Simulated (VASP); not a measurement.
# Bands of MoTe₂ along high-symmetry lines, by element

MoTe₂, hexagonal, space group P6̄m2 (No. 187), a = 3.560 Å and c = 17.524 Å. Computed with LDA and spin–orbit coupling in VASP (10 × 10 × 2 k-points). The size of the dots shows how much of each state lies on each element, as shares of the weight projected on atoms.

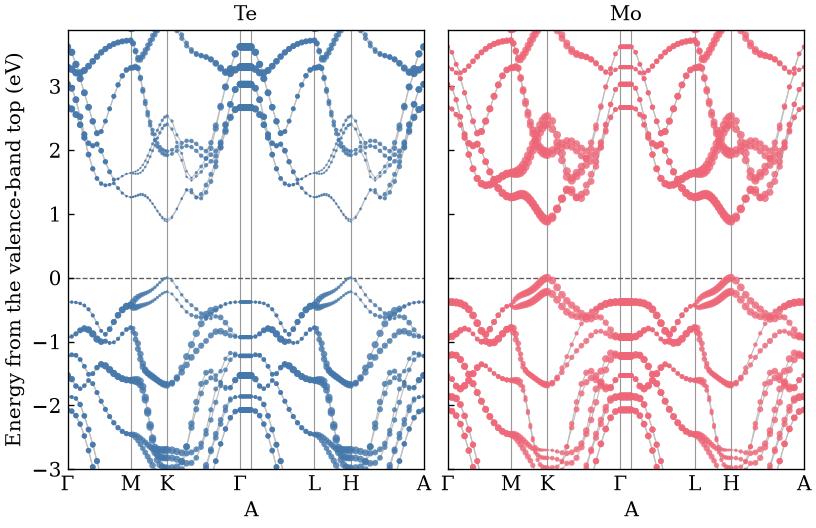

At the valence-band top, at K and H, 87 % of the weight lies on Mo and 13 % on Te. At the conduction-band bottom, at K and H, 94 % of the weight lies on Mo and 6 % on Te. Both band edges lie at K and H on this path. The gap is 0.88 eV and direct on this path, to within 0.01 eV. Gaps from LDA tend to fall short of measured ones, often by a third or more.

Cost of the run (VASP, SCF and bands, LDA, spin-orbit, Te2Mo, 3 atoms, k-mesh 10×10×2, cutoff 400 eV): 5.2 min of wall time on 4 MPI ranks of Intel Xeon Platinum 8488C (Sapphire Rapids), shared host.
